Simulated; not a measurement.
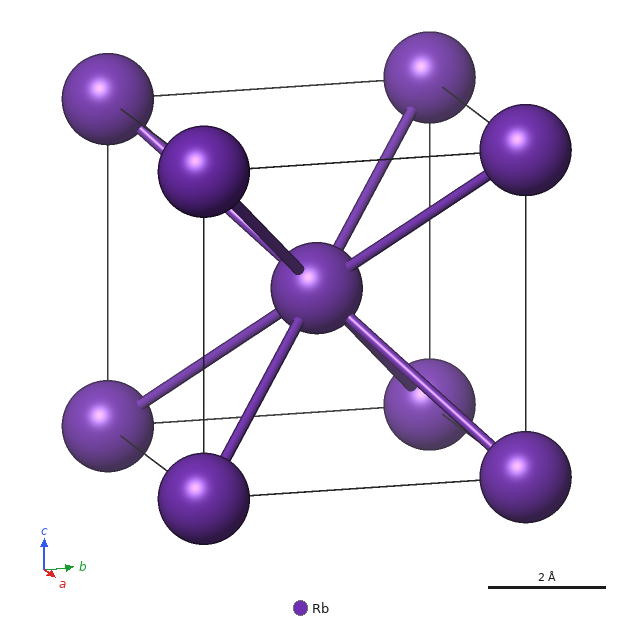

An orthographic ball-and-stick view of the structure, slightly off an axis. Atoms at the boundary of the conventional unit cell (the box) are drawn once for each face, edge or corner they touch.

The cell measures a = 5.757 Å, b = 5.757 Å, c = 5.757 Å, α = 90.00°, β = 90.00°, γ = 90.00°.

Bond cut-offs: Rb–Rb up to 5.37 Å (cut-off distances).

### Count the atoms in the cell.

2 (rubidium), counting shared atoms by their share.

### Space group?

Im-3m (No. 229), with Rb on 2a.

### In how many dimensions do the bonds extend?

The bonds build a three-dimensional framework.

It goes back to a measured structure from the Crystallography Open Database. Earlier steps of the study may have refined or changed the cell and positions. It was run through an electronic-structure code as a DFT input.

Timing: the run behind this needed 0.29 s (wall time) on 4 threads (processor not recorded). The program was a development build.
